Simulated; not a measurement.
**Single-point calculation, with input and output: GaGe8Sb15Te32 (charge −1) (part 1 of 3)**

The run: single-point calculation of GaGe8Sb15Te32 (defect cell, 56 atoms in the cell, total charge −1). Method and program: DFT PBE, scalar-relativistic, plane waves, PAW, spin-polarised.

The structure derives from a Materials Project entry.

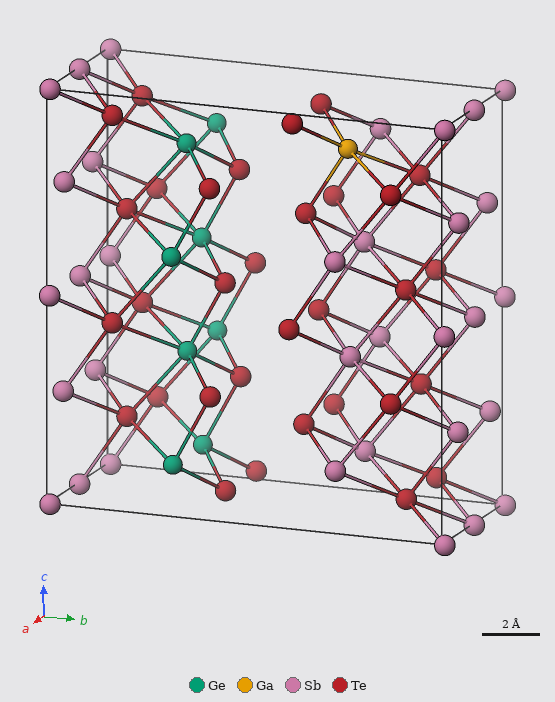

*The input geometry (ball-and-stick view of the cell of the calculation, seen slightly off an axis). An atom can appear more than once, as a periodic image.*

Results in brief

- outcome: converged
- electrons treated: 863
- free energy: −358766.1995 eV
- Fermi energy: 8.742 eV
- gap on the k-point mesh: none (metallic)
- net moment of the cell: 0.02 μB
- integrated absolute moment: 0.02 μB
- largest force (length of the vector): 0.230 eV/Å
- hardware: 8 threads of Intel Xeon @ 2.50GHz (Skylake/Cascade Lake), 189 GiB of memory available, shared host
- wall time: 6.4 min (CPU time 48 min)
- peak memory: 12 GiB

Remarks

The cell is charged and computed with a neutralising background, so its energy and pressure depend on the cell and aren't those of a real crystal.

Input file
```yaml
crystal:
  lattice:
    - [8.61892, 0.0, -1.0e-06]
    - [-2.15473, -1.244034, -13.897081]
    - [0.0, 14.928408, -1.0e-06]
  atoms:
    - { symbol: Ge, position: [0.5712724657, 0.2879140739, 0.8554365827] }
    - { symbol: Ge, position: [0.3211630116, 0.2879168993, 0.6040775051] }
    - { symbol: Ge, position: [0.0717783525, 0.2893291259, 0.3560683517] }
    - { symbol: Ge, position: [0.8231299479, 0.2918484724, 0.10516051] }
    - { symbol: Ge, position: [0.0710017962, 0.2875548748, 0.8559603483] }
    - { symbol: Ge, position: [0.8207484416, 0.2873162461, 0.6055240716] }
    - { symbol: Ge, position: [0.5701336569, 0.289684621, 0.355142779] }
    - { symbol: Ge, position: [0.3205830571, 0.2908226289, 0.1048885448] }
    - { symbol: Ga, position: [0.677476617, 0.7129487071, 0.8944501546], spin: 0.2 }
    - { symbol: Sb, position: [0.4322770322, 0.7171594577, 0.6467350885] }
    - { symbol: Sb, position: [0.1811044113, 0.7176307087, 0.3940298621] }
    - { symbol: Sb, position: [0.9299193523, 0.7199452602, 0.1425749197] }
    - { symbol: Sb, position: [0.1796702048, 0.7192020332, 0.8953614751] }
    - { symbol: Sb, position: [0.9307027715, 0.7189847105, 0.6466993907] }
    - { symbol: Sb, position: [0.6811085036, 0.7194361356, 0.3941243719] }
    - { symbol: Sb, position: [0.4307858117, 0.7189558735, 0.1424079541] }
    - { symbol: Sb, position: [0.2495834685, 0.0005415337, 0.7516479732] }
    - { symbol: Sb, position: [0.0006003297, 0.0069269508, 0.5013155752] }
    - { symbol: Sb, position: [0.7516150557, 0.0031510166, 0.247073897] }
    - { symbol: Sb, position: [0.503394538, 0.0065386143, -0.0004327449] }
    - { symbol: Sb, position: [0.7510734621, 0.005505605, 0.7516966467] }
    - { symbol: Sb, position: [0.5037116717, 0.0080802967, 0.5015463156] }
    - { symbol: Sb, position: [0.2531544298, 0.0080938444, 0.2502540646] }
    - { symbol: Sb, position: [0.0033120919, 0.0084175386, -0.0006649702] }
    - { symbol: Te, position: [0.3441909834, 0.3870279797, 0.780041809] }
    - { symbol: Te, position: [0.0958688132, 0.3894253665, 0.5313079488] }
    - { symbol: Te, position: [0.8468352553, 0.3900166216, 0.2806969101] }
    - { symbol: Te, position: [0.5956524549, 0.3903422659, 0.0306225733] }
    - { symbol: Te, position: [0.8456976224, 0.388011922, 0.7822417708] }
    - { symbol: Te, position: [0.5954060257, 0.3891887292, 0.5311151611] }
    - { symbol: Te, position: [0.3447576059, 0.3903275895, 0.2813826745] }
    - { symbol: Te, position: [0.0974856959, 0.3920927999, 0.0300796777] }
    - { symbol: Te, position: [0.8935688164, 0.6052430341, 0.9649143281], spin: 0.2 }
    - { symbol: Te, position: [0.6516922472, 0.6022437626, 0.7254211103], spin: 0.2 }
    - { symbol: Te, position: [0.4021238713, 0.5967911224, 0.4680910148] }
    - { symbol: Te, position: [0.1502369504, 0.5969524572, 0.2163889759] }
    - { symbol: Te, position: [0.4085778944, 0.6037519984, 0.965716699], spin: 0.2 }
    - { symbol: Te, position: [0.150431868, 0.5959660312, 0.7186824349] }
    - { symbol: Te, position: [0.9007160103, 0.5979502987, 0.468957966] }
    - { symbol: Te, position: [0.6510543596, 0.5975137056, 0.2166326501] }
    - { symbol: Te, position: [0.4714588602, 0.8635063894, 0.8257166272] }
    - { symbol: Te, position: [0.2162574216, 0.8651516055, 0.5730976267] }
    - { symbol: Te, position: [0.9676795714, 0.8656691788, 0.3224779219] }
    - { symbol: Te, position: [0.7170865614, 0.8670217419, 0.0690037385] }
    - { symbol: Te, position: [0.9612649313, 0.8648402968, 0.8246812527] }
    - { symbol: Te, position: [0.7163189486, 0.8656781303, 0.5730779575] }
    - { symbol: Te, position: [0.4668393256, 0.8661095109, 0.3224525764] }
    - { symbol: Te, position: [0.2169457799, 0.8667410867, 0.0726905236] }
    - { symbol: Te, position: [0.7832798715, 0.1324047164, 0.9275658846] }
    - { symbol: Te, position: [0.5312616097, 0.1304928174, 0.6782288914] }
    - { symbol: Te, position: [0.282697515, 0.1319430577, 0.4284544355] }
    - { symbol: Te, position: [0.0339096783, 0.1324504313, 0.1770681146] }
    - { symbol: Te, position: [0.2833818246, 0.1313707478, 0.9264937492] }
    - { symbol: Te, position: [0.0326961725, 0.1298295019, 0.6789287166] }
    - { symbol: Te, position: [0.7831049077, 0.1322043808, 0.4275432919] }
    - { symbol: Te, position: [0.5344548557, 0.1313207194, 0.1782274601] }
magnetization:
  spin_polarized: true
total_charge: -1
basis:
  ecutwfc: 420
  fft_grid_basis: typed
kpoints:
  mp_grid: { grid: [2, 1, 1] }
hamiltonian:
  xc: pbe
  pseudopotentials: { kind: paw }
scf:
  occupations: { method: gaussian, width: 0.05 }
output:
  forces: true
  stress: false
  eigenvalues: true
  bader: true
  write_density: true
  volumetric_format: npy
  populations: true
```

Launched with:
```bash
dft run input.yaml --threads 8 --pin off --max-ram 16384MiB --backend cpu --events-out ev --progress --plain --runs-dir out
```

What the program printed
```
Engine: dft, x86_64-unknown-linux-gnu
Pseudopotentials: kind: paw
Pseudopotential: Ge, paw, valence charge 14, recommended cutoff 420 eV (normal), Ge.paw
Pseudopotential: Ga, paw, valence charge 13, recommended cutoff 420 eV (normal), Ga.paw
Pseudopotential: Sb, paw, valence charge 15, recommended cutoff 420 eV (normal), Sb.paw
Pseudopotential: Te, paw, valence charge 16, recommended cutoff 420 eV (normal), Te.paw
Functional definition: PBE
  parameter kappa = 0.804
  parameter beta = 0.06672455060314922
  exchange = pbe_x(kappa = kappa, mu = beta*pi^2/3)
  correlation = pbe_c(beta = beta)
Crystal: 56 atoms, lattice volume = 1788.092 Å³
Basis set: ecut = 420 eV, 34933 PW (Γ), exchange–correlation on 120×192×200 points (8 copies of the dense FFT grid, shifted against one another)
Bands: 519, of which v1, the nominal top of the filled ones, is band 432 counted from 1 (431 counted from 0)
Symmetry: 1 space group operations
Space group: P1 (ITA 1), of the structure as read, at distance tolerance 1.2e-4 Å
Magnetic group: BNS 1.1 (UNI 1), of the structure as read, at distance tolerance 1.2e-4 Å
k-points: 2
Non-local potential: Ge, projectors of the file, l = 0: 2, l = 1: 2, l = 2: 3, l = 3: 1
Non-local potential: Ga, projectors of the file, l = 0: 2, l = 1: 2, l = 2: 3, l = 3: 1
Non-local potential: Sb, projectors of the file, l = 0: 2, l = 1: 2, l = 2: 2, l = 3: 2
Non-local potential: Te, projectors of the file, l = 0: 2, l = 1: 2, l = 2: 2, l = 3: 2
PAW form: soft (Blöchl's): semilocal exchange-correlation on the pseudo side does not see the compensation charge
PAW one-centre angular grid: Ge, 590 points (default); XC on 64 Gauss nodes
PAW one-centre angular grid: Ga, 590 points (default); XC on 64 Gauss nodes
PAW one-centre angular grid: Sb, 590 points (default); XC on 64 Gauss nodes
PAW one-centre angular grid: Te, 590 points (default); XC on 64 Gauss nodes
Initial density: superposition of atomic densities (chi_scale 0.1, normalization cell)
Starting moments: Σ|m| = 0.8 μB on 4 of 56 sites
Initial wavefunctions: pseudopotential atomic-orbital guess
Functional: x = pbe(κ = 0.804, μ = 0.2195149727645171), c = pbe(β = 0.06672455060314922)
iter 1 solved again at ethr=1.50e-3 eV; its pass at ethr=3.10e-3 eV (dr2=1.29e1 eV) is discarded
SCF iter   1: F=—  HF=-358767.973689 eV  |F-HF|=—  |Δ(HF+E_count)|=         —  Δρ=8.84e-3 (↑8.84e-3 ↓8.69e-3)  dr2=1.28e1  dr2_m=1.59e-1  M=0.061 μB ∫|m|=0.117 μB  β_m=0.30  ethr=1.50e-3  ⟨swp⟩=2.0  Hψ=10026  notcnv=0
preconditioner: auto → Resta (q_TF=auto, 2.416 Å⁻¹)  ε∞=4.4  [insulator: Δε(μ)=0.097 eV  Ē_g=8.482 eV  σ=0.050 eV  W_gap=0.83  n_scr=430 (ndim 8)  ℏωp=15.5 eV  f_vac=0.009  D(μ)=5.89/eV (n_scr^D=10)  ε∞_Penn≈4.4]
spin=Collinear: Resta preconditioning applied to the charge; magnetization (m = ρ↑ − ρ↓) channel mixes plain (no charge-response kernel on spin).
SCF iter   2: F=—  HF=-358766.624233 eV  |F-HF|=—  |Δ(HF+E_count)|=    1.35e0  Δρ=6.21e-3 (↑6.21e-3 ↓6.09e-3)  dr2=3.23e0  dr2_m=7.98e-2  M=0.170 μB ∫|m|=0.193 μB  β_m=0.30  ethr=1.49e-3  ⟨swp⟩=3.5  Hψ=3695  notcnv=0  defer=5
preconditioner: auto → Kerker (q_TF=auto, 2.416 Å⁻¹)  [metal: Δε(μ)=0.011 eV  Ē_g=8.458 eV  σ=0.050 eV  W_gap=0.12  n_scr=430 (ndim 8)  ℏωp=15.5 eV  f_vac=0.009  D(μ)=20.33/eV (n_scr^D=80)]
spin=Collinear: Kerker preconditioning applied to the charge; magnetization (m = ρ↑ − ρ↓) channel mixes plain (no charge-response kernel on spin).
SCF iter   3: F=—  HF=-358766.368867 eV  |F-HF|=—  |Δ(HF+E_count)|=   2.55e-1  Δρ=4.12e-3 (↑4.12e-3 ↓4.08e-3)  dr2=2.31e0  dr2_m=3.97e-2  M=0.161 μB ∫|m|=0.181 μB  β_m=0.30  ethr=3.74e-4  ⟨swp⟩=2.0  Hψ=2308  notcnv=0  defer=295
SCF iter   4: F=—  HF=-358766.226605 eV  |F-HF|=—  |Δ(HF+E_count)|=   1.42e-1  Δρ=1.61e-3 (↑1.50e-3 ↓1.61e-3)  dr2=3.64e-1  dr2_m=1.98e-2  M=0.140 μB ∫|m|=0.160 μB  β_m=0.30  ethr=2.67e-4  ⟨swp⟩=3.5  Hψ=2189  notcnv=0  defer=297
SCF iter   5: F=—  HF=-358766.198494 eV  |F-HF|=—  |Δ(HF+E_count)|=   2.81e-2  Δρ=1.02e-3 (↑9.73e-4 ↓1.02e-3)  dr2=7.70e-2  dr2_m=9.87e-3  M=0.153 μB ∫|m|=0.170 μB  β_m=0.30  ethr=4.22e-5  ⟨swp⟩=1.5  Hψ=2251  notcnv=0  defer=314
SCF iter   6: F=—  HF=-358766.200066 eV  |F-HF|=—  |Δ(HF+E_count)|=   1.57e-3  Δρ=6.33e-4 (↑6.33e-4 ↓5.84e-4)  dr2=1.64e-2  dr2_m=4.93e-3  M=0.152 μB ∫|m|=0.168 μB  β_m=0.30  ethr=8.92e-6  ⟨swp⟩=2.0  Hψ=3482  notcnv=0  defer=314
SCF iter   7: F=—  HF=-358766.199327 eV  |F-HF|=—  |Δ(HF+E_count)|=   7.39e-4  Δρ=4.47e-4 (↑4.34e-4 ↓4.47e-4)  dr2=7.25e-3  dr2_m=2.46e-3  M=0.151 μB ∫|m|=0.166 μB  β_m=0.30  ethr=1.90e-6  ⟨swp⟩=2.0  Hψ=2390  notcnv=0  defer=314
SCF iter   8: F=—  HF=-358766.199651 eV  |F-HF|=—  |Δ(HF+E_count)|=   3.24e-4  Δρ=3.34e-4 (↑2.59e-4 ↓3.34e-4)  dr2=1.35e-3  dr2_m=1.23e-3  M=0.149 μB ∫|m|=0.164 μB  β_m=0.30  ethr=8.40e-7  ⟨swp⟩=2.0  Hψ=3490  notcnv=0  defer=314
Mixer restart at iter 8: flushing history
spin-set hold released at iteration 8 (site moments contracting): the magnetisation degrees of freedom join the quasi-Newton model from the next iteration; the mixer history was flushed
SCF iter   9: F=—  HF=-358766.199555 eV  |F-HF|=—  |Δ(HF+E_count)|=   9.68e-5  Δρ=2.25e-4 (↑1.96e-4 ↓2.25e-4)  dr2=9.72e-4  dr2_m=6.16e-4  M=0.148 μB ∫|m|=0.163 μB  β_m=0.59  ethr=1.57e-7  ⟨swp⟩=2.0  Hψ=2238  notcnv=0  defer=314
SCF iter  10: F=—  HF=-358766.199742 eV  |F-HF|=—  |Δ(HF+E_count)|=   1.87e-4  Δρ=4.10e-5 (↑3.36e-5 ↓4.10e-5)  dr2=3.84e-4  dr2_m=9.74e-6  M=0.144 μB ∫|m|=0.159 μB  β_m=0.59  ethr=1.13e-7  ⟨swp⟩=2.0  Hψ=3482  notcnv=0  defer=314
SCF iter  11: F=—  HF=-358766.199759 eV  |F-HF|=—  |Δ(HF+E_count)|=   1.73e-5  Δρ=1.96e-5 (↑1.74e-5 ↓1.96e-5)  dr2=2.22e-4  dr2_m=6.51e-7  M=0.142 μB ∫|m|=0.157 μB  β_m=0.71  ethr=4.44e-8  ⟨swp⟩=2.0  Hψ=2390  notcnv=0  defer=314
SCF iter  12: F=—  HF=-358766.199780 eV  |F-HF|=—  |Δ(HF+E_count)|=   2.06e-5  Δρ=1.18e-5 (↑1.18e-5 ↓9.45e-6)  dr2=6.65e-5  dr2_m=5.30e-7  M=0.139 μB ∫|m|=0.154 μB  β_m=0.76  ethr=2.57e-8  ⟨swp⟩=2.0  Hψ=2390  notcnv=0  defer=314
SCF iter  13: F=—  HF=-358766.199521 eV  |F-HF|=—  |Δ(HF+E_count)|=   2.59e-4  Δρ=5.47e-6 (↑5.38e-6 ↓5.47e-6)  dr2=8.02e-6  dr2_m=1.25e-7  M=0.134 μB ∫|m|=0.149 μB  β_m=0.69  ethr=7.71e-9  ⟨swp⟩=2.0  Hψ=2857  notcnv=0  defer=314
SCF iter  14: F=—  HF=-358766.199520 eV  |F-HF|=—  |Δ(HF+E_count)|=   9.60e-7  Δρ=3.73e-6 (↑3.60e-6 ↓3.73e-6)  dr2=2.50e-6  dr2_m=1.05e-7  M=0.132 μB ∫|m|=0.147 μB  β_m=0.84  ethr=9.29e-10  ⟨swp⟩=2.0  Hψ=2550  notcnv=0  defer=314
SCF iter  15: F=—  HF=-358766.199521 eV  |F-HF|=—  |Δ(HF+E_count)|=   1.08e-6  Δρ=2.52e-6 (↑2.23e-6 ↓2.52e-6)  dr2=2.41e-7  dr2_m=8.57e-8  M=0.128 μB ∫|m|=0.142 μB  β_m=0.92  ethr=2.89e-10  ⟨swp⟩=2.0  Hψ=2542  notcnv=0  defer=314
SCF iter  16: F=—  HF=-358766.199521 eV  |F-HF|=—  |Δ(HF+E_count)|=   6.06e-7  Δρ=2.22e-6 (↑2.22e-6 ↓2.18e-6)  dr2=1.63e-8  dr2_m=7.75e-8  M=0.124 μB ∫|m|=0.138 μB  β_m=0.96  ethr=1.16e-11  ⟨swp⟩=13.2  Hψ=11197  notcnv=0
SCF iter  17: F=—  HF=-358766.199522 eV  |F-HF|=—  |Δ(HF+E_count)|=   4.08e-7  Δρ=2.08e-6 (↑2.07e-6 ↓2.08e-6)  dr2=3.12e-9  dr2_m=7.04e-8  M=0.121 μB ∫|m|=0.134 μB  β_m=0.98  ethr=1.88e-12  ⟨swp⟩=4.0  Hψ=5484  notcnv=0
SCF iter  18: F=—  HF=-358766.199522 eV  |F-HF|=—  |Δ(HF+E_count)|=   5.56e-7  Δρ=1.99e-6 (↑1.92e-6 ↓1.99e-6)  dr2=2.81e-9  dr2_m=6.24e-8  M=0.117 μB ∫|m|=0.129 μB  β_m=0.99  ethr=1.00e-12  ⟨swp⟩=5.0  Hψ=6378  notcnv=0
SCF iter  19: F=—  HF=-358766.199523 eV  |F-HF|=—  |Δ(HF+E_count)|=   7.12e-7  Δρ=1.83e-6 (↑1.78e-6 ↓1.83e-6)  dr2=3.74e-9  dr2_m=5.30e-8  M=0.111 μB ∫|m|=0.123 μB  β_m=1.00  ethr=1.00e-12  ⟨swp⟩=6.0  Hψ=7268  notcnv=0
SCF iter  20: F=—  HF=-358766.199525 eV  |F-HF|=—  |Δ(HF+E_count)|=   1.86e-6  Δρ=1.44e-6 (↑1.44e-6 ↓1.36e-6)  dr2=8.69e-9  dr2_m=3.10e-8  M=0.092 μB ∫|m|=0.101 μB  β_m=1.00  ethr=1.00e-12  ⟨swp⟩=7.2  Hψ=8035  notcnv=0
SCF iter  21: F=—  HF=-358766.199527 eV  |F-HF|=—  |Δ(HF+E_count)|=   1.96e-6  Δρ=9.89e-7 (↑9.89e-7 ↓8.13e-7)  dr2=1.61e-8  dr2_m=1.21e-8  M=0.063 μB ∫|m|=0.069 μB  β_m=1.00  ethr=1.00e-12  ⟨swp⟩=8.0  Hψ=8510  notcnv=0
SCF iter  22: F=—  HF=-358766.199528 eV  |F-HF|=—  |Δ(HF+E_count)|=   1.25e-6  Δρ=4.58e-7 (↑4.58e-7 ↓4.03e-7)  dr2=1.98e-8  dr2_m=2.27e-9  M=0.028 μB ∫|m|=0.031 μB  β_m=1.00  ethr=1.00e-12  ⟨swp⟩=8.5  Hψ=9272  notcnv=0
SCF iter  23: F=-358766.199528 eV  HF=-358766.199528 eV  |F-HF|=8.61e-9  |Δ(HF+E_count)|=   2.08e-7  Δρ=2.65e-7 (↑2.65e-7 ↓2.26e-7)  dr2=9.78e-9  dr2_m=6.97e-10  M=0.016 μB ∫|m|=0.018 μB  ethr=1.00e-12  ⟨swp⟩=7.0  Hψ=7513  notcnv=0
SCF 1 converged in 23 iterations: F = -358766.199528 eV  dr2 = 9.78e-9
  greatest PAW one-centre occupation: 0.998 electrons in one spin orbital (limit 2), on the Ge atom at site 5 (counted from 0), in its partial waves of l = 2
```
